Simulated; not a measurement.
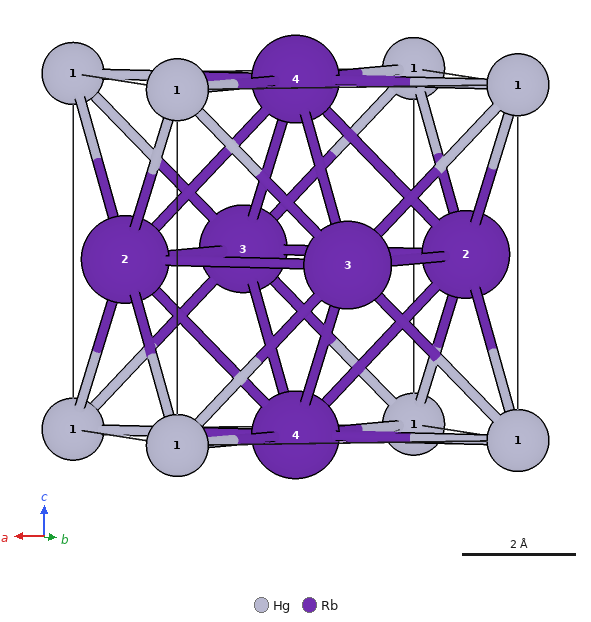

Fig. 1: The structure (ball-and-stick view of the cell of the calculation, seen at an oblique angle; atoms are numbered from 1 in the order of the input). An atom can appear more than once, as a periodic image. Near neighbours in the periodic cell (some may lie outside the picture): Hg has 12 Rb at 4.48 Å; Rb has 4 Hg at 4.48 Å and 8 Rb at 4.48 Å.

**Rb3Hg: single-point calculation**

System: Rb3Hg (4 atoms in the cell).
Method: DFT r2SCAN, scalar-relativistic, plane waves, PAW, no spin polarisation.

The structure derives from a Materials Project entry. It belongs to a series of runs on one base structure; here: states of the whole zone by energy, transport at constant relaxation time. Figures and captions count atoms from 1; the log counts them from 0 in places.

## What the program printed
```
Engine: dft, aarch64-unknown-linux-gnu
Pseudopotentials: kind: paw
Pseudopotential: Hg, paw, valence charge 20, recommended cutoff 500 eV (meta_gga), Hg.paw
Pseudopotential: Rb, paw, valence charge 9, recommended cutoff 500 eV (meta_gga), Rb.paw
Functional definition: r2SCAN
  parameter k0 = 0.174
  parameter k1 = 0.065
  parameter a1 = 4.9479
  exchange = r2scan_x(k0 = k0, k1 = k1, a1 = a1)
  correlation = r2scan_c
Crystal: 4 atoms, lattice volume = 253.663 Å³
Basis set: ecut = 500 eV, 6451 PW (Γ), exchange–correlation on 192×192×192 points (64 copies of the dense FFT grid, shifted against one another)
Bands: 29, of which v1, the nominal top of the filled ones, is band 24 counted from 1 (23 counted from 0)
Symmetry: 48 space group operations
Space group: Pm-3m (ITA 221), of the structure as read, at distance tolerance 6.3e-5 Å
k-points: 20 of 216
Non-local potential: Hg, projectors of the file, l = 0: 3, l = 1: 2, l = 2: 2, l = 3: 1
Non-local potential: Rb, projectors of the file, l = 0: 3, l = 1: 2, l = 2: 2
PAW form: soft (Blöchl's): semilocal exchange-correlation on the pseudo side does not see the compensation charge
PAW frozen core: Hg, regenerated for the run's functional (the file was generated under x = pbe(κ = 0.804, μ = 0.2195149727645171), c = pbe(β = 0.06672455060314922))
PAW frozen core: Rb, regenerated for the run's functional (the file was generated under x = pbe(κ = 0.804, μ = 0.2195149727645171), c = pbe(β = 0.06672455060314922))
PAW one-centre angular grid: Hg, 590 points (default); XC on 160 Gauss nodes
PAW one-centre angular grid: Rb, 302 points (default); XC on 160 Gauss nodes
Initial density: superposition of atomic densities (neutral atoms: chi_scale 0, normalization atom), corrected by the library's trained network
Initial wavefunctions: pseudopotential atomic-orbital guess
Functional: x = r2scan, c = r2scan; τ floored in thin density (d = 2e-4 eV/Å³)
SCF iter   1: F=—  HF=-23661.804761 eV  |F-HF|=—  |Δ(HF+E_count)|=         —  Δρ=3.10e-3  dr2=2.16e-2  dr2_τ=3.94e-3  ethr=1.77e-3  ⟨swp⟩=7.5  Hψ=2695  notcnv=0
preconditioner: auto → Resta (q_TF=auto, 2.060 Å⁻¹)  ε∞=2.5  [insulator: Δε(μ)=0.078 eV  Ē_g=7.258 eV  σ=0.050 eV  W_gap=0.71  n_scr=32 (ndim 8)  ℏωp=9.0 eV  f_vac=0.000  D(μ)=3.21/eV (n_scr^D=18)  ε∞_Penn≈2.5]
SCF iter   2: F=—  HF=-23661.814959 eV  |F-HF|=—  |Δ(HF+E_count)|=   1.02e-2  Δρ=1.65e-3  dr2=3.59e-3  dr2_τ=5.32e-4  ethr=4.59e-5  ⟨swp⟩=2.0  Hψ=982  notcnv=0  defer=18
SCF iter   3: F=—  HF=-23661.818091 eV  |F-HF|=—  |Δ(HF+E_count)|=   3.13e-3  Δρ=4.39e-4  dr2=2.38e-4  dr2_τ=4.58e-5  ethr=7.63e-6  ⟨swp⟩=3.0  Hψ=979  notcnv=0  defer=18
SCF iter   4: F=—  HF=-23661.818511 eV  |F-HF|=—  |Δ(HF+E_count)|=   4.20e-4  Δρ=9.96e-5  dr2=4.71e-5  dr2_τ=2.35e-6  ethr=5.07e-7  ⟨swp⟩=3.0  Hψ=1075  notcnv=0  defer=18
SCF iter   5: F=—  HF=-23661.818779 eV  |F-HF|=—  |Δ(HF+E_count)|=   2.68e-4  Δρ=3.92e-5  dr2=8.09e-6  dr2_τ=3.76e-7  ethr=1.00e-7  ⟨swp⟩=2.5  Hψ=922  notcnv=0  defer=18
SCF iter   6: F=—  HF=-23661.818791 eV  |F-HF|=—  |Δ(HF+E_count)|=   1.20e-5  Δρ=9.46e-6  dr2=5.97e-7  dr2_τ=3.99e-8  ethr=1.72e-8  ⟨swp⟩=2.0  Hψ=877  notcnv=0  defer=18
SCF iter   7: F=-23661.818793 eV  HF=-23661.818793 eV  |F-HF|=7.28e-8  |Δ(HF+E_count)|=   1.51e-6  Δρ=2.49e-6  dr2=2.69e-8  dr2_τ=8.03e-10  ethr=2.13e-10  ⟨swp⟩=11.4  Hψ=3286  notcnv=0
SCF 1 converged in 7 iterations: F = -23661.818793 eV  dr2 = 2.69e-8
  greatest PAW one-centre occupation: 1.001 electrons in one spin orbital (limit 2), on the Hg atom at site 0 (counted from 0), in its partial waves of l = 0
```

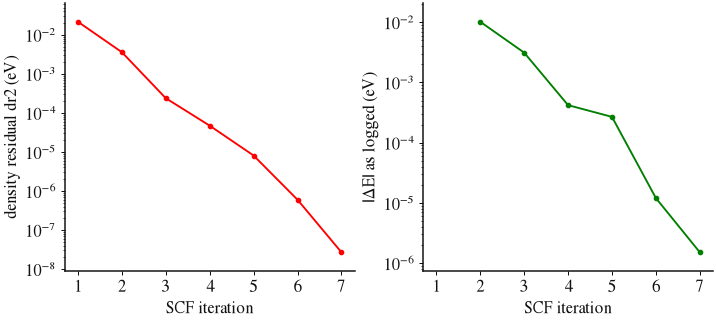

Fig. 2: Convergence of the self-consistent field: density residual dr2 and size of the energy change against the SCF iteration. The residual falls at every step.

```
NSCF: frozen V_eff on 8 k-points
SCF converged after 7 iterations
Free energy (F): -23661.818793 eV
Harris-Foulkes:  -23661.818793 eV  (|F-HF|=7.28e-8)
Internal energy: -23661.815102 eV  (E = F + TS)
E sigma→0 (E₀):  -23661.816948 eV
Entropy (-TS):   -0.003690 eV (-0.923 meV/atom)
Fermi energy:    3.971401 eV
--- Per-component energies (eV) ---
  E_band       = -956.612921
  E_kinetic    = 1178.563436
  E_local      = -6269.489415  (includes V_loc(G=0)·N_el)
  E_nonlocal   = 591.659447
  E_hartree    = 2404.867612
  E_xc         = -577.475865
  E_vxc        = -737.397255  (∫ρ·V_xc dr)
  E_paw        = -17876.805026  (= ΣΔE_a)
  E_vpaw       = -575.473350  (= ΣTr[D̂ρ^β])
  E_aug_tail   = 0.000382  (compensation charges beyond the density's cutoff)
  E_vtau       = 45.790529  (kinetic-family band-sum trace: ∫τ·v_τ [+ j·A + Jᵃ·Aᵃ] dr)
  E_ewald      = -3112.545964
  E_core_change = -0.589710  (= ΣΔE_core)
  E_smearing   = -0.003690  (= −TS)
  E_closure    = -0.000000  (closes the sum)
  Σ components = -23661.818793   (vs F -23661.818793, Δ=0.00e0)
--- Forces (eV/Å), atoms counted from 1 ---
  atom   1  Hg    -0.00000000     0.00000000    -0.00000000
  atom   2  Rb     0.00000000     0.00000000     0.00000000
  atom   3  Rb     0.00000000    -0.00000000     0.00000000
  atom   4  Rb     0.00000000    -0.00000000     0.00000000
  max |Σ_I F_I| component: 5.55e-29 eV/Å
--- Stress (GPa, compression-positive) ---
       -0.220762      -0.000000       0.000000
       -0.000000      -0.220762       0.000000
        0.000000       0.000000      -0.220762
  P = ⅓ Tr σ = -0.2208 GPa (-2.208 kbar)
--- Band table (eV; the first three rows and the last of 20) ---
  k-point 0: bands = ["-113.7366", "-61.5572", "-61.5572", "-61.5572", "-26.2452", "-26.2249", "-26.2249", "-9.8765", "-9.8765", "-9.8765", "-9.7341", "-9.7341", "-9.7341", "-9.6818", "-9.6818", "-9.6818", "-3.4952", "-3.4952", "-3.4952", "-3.4950", "-3.4950", "-0.9505", "2.8999", "5.0429", "5.0429", "5.0429", "5.3842", "5.3842", "6.1643"]
  k-point 1: bands = ["-113.7366", "-61.5572", "-61.5572", "-61.5572", "-26.2440", "-26.2260", "-26.2248", "-9.8694", "-9.8694", "-9.8653", "-9.7367", "-9.7367", "-9.7351", "-9.6965", "-9.6866", "-9.6866", "-3.4952", "-3.4946", "-3.4946", "-3.4942", "-3.4928", "-0.8980", "2.8684", "4.4597", "4.9914", "4.9914", "5.5259", "5.8951", "6.4004"]
  k-point 2: bands = ["-113.7366", "-61.5572", "-61.5572", "-61.5572", "-26.2409", "-26.2291", "-26.2248", "-9.8526", "-9.8526", "-9.8339", "-9.7451", "-9.7451", "-9.7372", "-9.7352", "-9.6956", "-9.6956", "-3.4950", "-3.4934", "-3.4934", "-3.4926", "-3.4886", "-0.7835", "2.6683", "4.3524", "4.8984", "4.8984", "5.6118", "5.8982", "6.4799"]
  k-point 19: bands = ["-113.7366", "-61.5572", "-61.5572", "-61.5572", "-26.2315", "-26.2315", "-26.2315", "-9.9716", "-9.8387", "-9.8387", "-9.8387", "-9.7044", "-9.7044", "-9.6707", "-9.6707", "-9.6707", "-3.4988", "-3.4988", "-3.4988", "-3.4822", "-3.4822", "-0.5966", "4.1984", "4.1984", "4.1984", "4.6582", "4.6582", "4.6582", "4.8523"]
```

The run was set up as follows.

## The input
```yaml
crystal:
  lattice:
    - [6.3302242974, 0.0, 0.0]
    - [0.0, 6.3302242974, 0.0]
    - [0.0, 0.0, 6.3302242974]
  atoms:
    - { symbol: Hg, position: [0.0, 0.0, 0.0] }
    - { symbol: Rb, position: [0.0, 0.5, 0.5] }
    - { symbol: Rb, position: [0.5, 0.0, 0.5] }
    - { symbol: Rb, position: [0.5, 0.5, 0.0] }
basis:
  ecutwfc: 500
  ecutrho_ratio: 4
kpoints:
  mp_grid: { grid: [6, 6, 6] }
hamiltonian:
  xc: r2scan
scf:
  occupations: { method: gaussian, width: 0.05 }
output:
  forces: true
  stress: true
  eigenvalues: true
  states_by_energy: { minimum_broadening: 0.05 }
```

Command:
```bash
dft run input.yaml --threads 4 --pin off --max-ram 9216MiB --backend cpu --events-out ev --progress --plain --runs-dir out
```

## Results in brief

```tsv
quantity	value
outcome	converged
space group (tolerance 0.01 Å)	Pm-3m (221)
electrons treated	47
free energy	−23661.8188 eV
Fermi energy	3.971 eV
gap on the k-point mesh	none (metallic)
pressure	−0.22 GPa
largest force (length of the vector)	under 0.001 eV/Å
hardware	4 threads of Arm Neoverse V2, 24 GiB of memory available, shared host
wall time	49 s (CPU time 3.2 min)
peak memory	1.4 GiB
```

## Notes

Spin–orbit coupling is left out, which matters for Hg.
